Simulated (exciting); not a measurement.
# Electron–core-hole interaction in the O K spectrum of LiLuO2, part 2 of 2

Wanted: the near-edge spectrum and the bound core excitons at the O K edge of LiLuO2.

exciting sodium; X-ray absorption, core-level Bethe-Salpeter equation, exchange and statically screened direct term, Tamm-Dancoff, all-electron LAPW+lo LDA.

So far. Step 6 (Exchange alone): Maxima (height): 2.9 eV (0.64), 7.4 eV (0.78), 8.7 eV (0.81), 14.8 eV (0.18) and 22.0 eV (0.31). Against the independent-particle run the r.m.s. difference is 3 %. Step 7 (Another input): Wall time by task: scrgeneigvec 9.5 s, scrwritepmat 3.4 s, screen 69 s, scrcoulint 5.4 min, bse 16 s.

### 8. Coarser mesh

Changed against the first singlet run: k mesh from 4×4×4 to 2×2×2.

input.xml

```
<input>
  <title>LiLuO2</title>
  <structure speciespath="." autormt="false" epslat="1.0e-5">
    <crystal>
      <basevect>3.0933263910 1.7859328245 9.5100967498</basevect>
      <basevect>-3.0933263910 1.7859328245 9.5100967498</basevect>
      <basevect>0.0000000000 -3.5718656490 9.5100967498</basevect>
    </crystal>
    <species speciesfile="Lu.xml" rmt="2.240">
      <atom coord="0.5000000000 0.5000000000 0.5000000000"/>
    </species>
    <species speciesfile="O.xml" rmt="1.831">
      <atom coord="0.7561130000 0.7561130000 0.7561130000"/>
      <atom coord="0.2438870000 0.2438870000 0.2438870000"/>
    </species>
    <species speciesfile="Li.xml" rmt="2.300">
      <atom coord="0.0000000000 0.0000000000 0.0000000000"/>
    </species>
  </structure>
  <groundstate do="skip" xctype="LDA_PW" ngridk="4 4 4" rgkmax="7" gmaxvr="14" nempty="8" swidth="0.001" maxscl="100" epsengy="1e-5"/>
  <xs xstype="BSE" ngridk="2 2 2" ngridq="2 2 2" vkloff="0.097 0.273 0.493" rgkmax="7" nempty="28" gqmax="3" lmaxapwwf="5" lmaxemat="2" broad="0.01654" tevout="true">
    <energywindow intv="18.082 19.699" points="439"/>
    <screening screentype="full" nempty="46"/>
    <BSE xas="true" xasspecies="2" xasatom="1" xasedge="K" bsetype="singlet" nstlxas="1 24"/>
    <qpointset>
      <qpoint>0 0 0</qpoint>
    </qpointset>
    <plan>
      <doonly task="xsgeneigvec"/>
      <doonly task="writepmatxs"/>
      <doonly task="scrgeneigvec"/>
      <doonly task="scrwritepmat"/>
      <doonly task="screen"/>
      <doonly task="scrcoulint"/>
      <doonly task="exccoulint"/>
    </plan>
  </xs>
</input>
```

input.xml for the last start (plan only)

```
  <plan>
    <doonly task="bse"/>
  </plan>
```

Command:

```bash
$ OMP_NUM_THREADS=1 mpirun -n 4 exciting
$ OMP_NUM_THREADS=4 exciting
```

Numbers of over 12 decimals in the logs are rounded to 6 here.

Log:

```text
| EXCITING SODIUM started for task xsgeneigvec ( 301)                          =
One-shot GS runs for BSE calculations
One-shot GS runs for k+qmt/2 grids
Info(xsgeneigvec): Generating eigenvectors for Q-point      1
Info(xsgeneigvec): Generation of eigenvectors finished
| EXCITING SODIUM started for task writepmatxs ( 320)                          =
Info(writepmatxs): Momentum matrix elements finished
| EXCITING SODIUM started for task scrgeneigvec ( 401)                         =
One-shot GS runs for BSE calculations
One-shot GS runs for k+qmt/2 grids
[...]
Info(setup_bse_block): Setting up RR part of hamiltonian
Info(setup_bse_block): Singlet spin state
Info(bse): Diagonalizing RR Hamiltonian (TDA)
Info(bse): Invoking Lapack routine ZHEEVR
       384 eigen solutions found in the interval:
         i1=       1 i2=     384
Info(bse): Writing excition energies and oscillator strengths to text file.
Info(makespectrum_dist): Making spectrum using formula for coupling with time reversed AR basis.
Info(makespectrum_dist): Using formalism for vanishing momentum transfer.
Info(writederived): Writing quantities derived from the macroscopic dielectric function.
Info(bselauncher): Spectrum finished for iqmt=  1
Info(bselauncher): All done for BSE type singlet
```

Run time: 64 s. Hardware: 4 MPI ranks of Arm Neoverse V1, shared host.

These settings are cheaper. The spectrum differs from the singlet run by 17 % r.m.s. The highest maximum lies at 0.4 eV (1.11), against -0.2 eV (1.00). The first bright state moves from -1.09 to -1.34 eV. The lowest bare transition of this run lies at 0.58 eV, against 0.15. A coarse mesh samples few band energies, and it inflates the long-range part of the attraction.

```csv
E (eV),first run,this run
-5.0,0.03,0.03
-4.0,0.04,0.04
-3.0,0.07,0.09
-2.0,0.20,0.29
-1.0,0.89,0.86
0.0,0.97,0.82
1.0,0.79,0.78
2.0,0.49,0.43
3.0,0.40,0.39
4.0,0.60,0.70
5.0,0.76,0.76
6.0,0.57,0.52
7.0,0.43,0.43
8.0,0.35,0.34
9.0,0.19,0.16
10.0,0.14,0.13
11.0,0.11,0.11
12.0,0.09,0.12
13.0,0.12,0.11
14.0,0.12,0.11
15.0,0.11,0.10
16.0,0.12,0.12
17.0,0.14,0.14
18.0,0.16,0.15
19.0,0.17,0.16
20.0,0.22,0.25
21.0,0.23,0.24
22.0,0.18,0.18
23.0,0.20,0.21
```

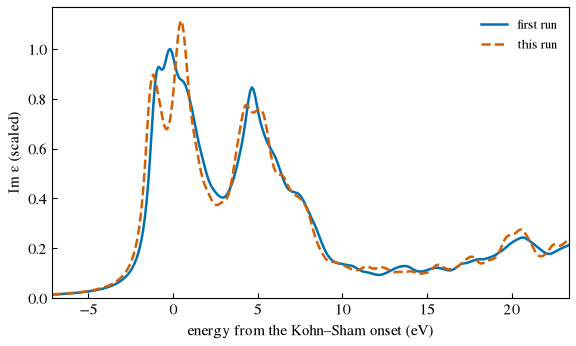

This run beside the first singlet run.

### 9. The levels of theory side by side

```csv
level,curve passes 0.15 (eV),highest maximum (eV),its height
IP,0.1,8.7,0.80
RPA,0.2,8.7,0.81
singlet,-2.2,-0.2,1.00
```

```csv
E (eV),IP,RPA,singlet
-5.0,0.01,0.01,0.03
-4.0,0.01,0.01,0.04
-3.0,0.02,0.02,0.07
-2.0,0.03,0.02,0.20
-1.0,0.04,0.04,0.89
0.0,0.13,0.12,0.97
1.0,0.35,0.33,0.79
2.0,0.47,0.44,0.49
3.0,0.66,0.64,0.40
4.0,0.43,0.42,0.60
5.0,0.32,0.31,0.76
6.0,0.44,0.42,0.57
7.0,0.73,0.71,0.43
8.0,0.69,0.69,0.35
9.0,0.76,0.78,0.19
10.0,0.50,0.53,0.14
11.0,0.27,0.28,0.11
12.0,0.21,0.22,0.09
13.0,0.14,0.15,0.12
14.0,0.15,0.16,0.12
15.0,0.17,0.18,0.11
16.0,0.16,0.16,0.12
17.0,0.14,0.14,0.14
18.0,0.14,0.14,0.16
19.0,0.17,0.17,0.17
20.0,0.18,0.18,0.22
21.0,0.25,0.25,0.23
22.0,0.31,0.31,0.18
23.0,0.23,0.24,0.20
```

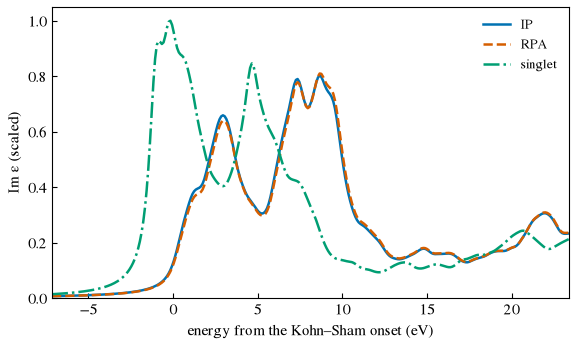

The spectrum at each level.

### 10. What came out

```
absorber and edge   : O K, atom 2
surroundings        : 3 Lu at 2.22 Å and 3 Li at 2.32 Å (distorted octahedral, site symmetry 3m)
first bright state  : -1.09 eV from the Kohn–Sham onset, on this mesh
highest maximum     : -0.2 eV
cost of the BSE run : 13 min on 4 MPI ranks of Arm Neoverse V1, shared host; the last task ran on as many threads
```

**Reading.** Is a core exciton bound? Yes on this mesh: the first bright state (over 5 % of the brightest) lies at -1.09 eV from the Kohn–Sham onset and at -1.24 eV from the lowest bare transition of its own mesh. Exchange alone changes the independent-particle spectrum by 3 % r.m.s. A mesh of 64 points doesn't converge binding energies, and fine structure above the first lines is partly noise of the mesh. The kernel cutoff is low for a compact core orbital, so the effect of exchange is a lower bound. The zero comes from the unshifted 4×4×4 ground-state mesh; it is exact only where the band minimum lies on that mesh. The Kohn–Sham onset, 504 eV, is no photon energy: the scale needs a rigid shift. Bands and screening come from semilocal DFT, whose small gap overscreens. Vibrations and energy-dependent lifetimes are left out. The structure is a Materials Project entry, computed there, and may be a hypothetical form.

[Banner, clock and machine lines of the logs are left out without a mark of their own.]

[Logs are printed without paths, hosts, clocks, repeated set-up lines and the standing remarks that a program may print on its own settings, such as how far it seeks lower states.]

[Hosts, paths, dates, database ids (printed as entryN), source tags and the programs' standing remarks are cut or masked in the printed files.]
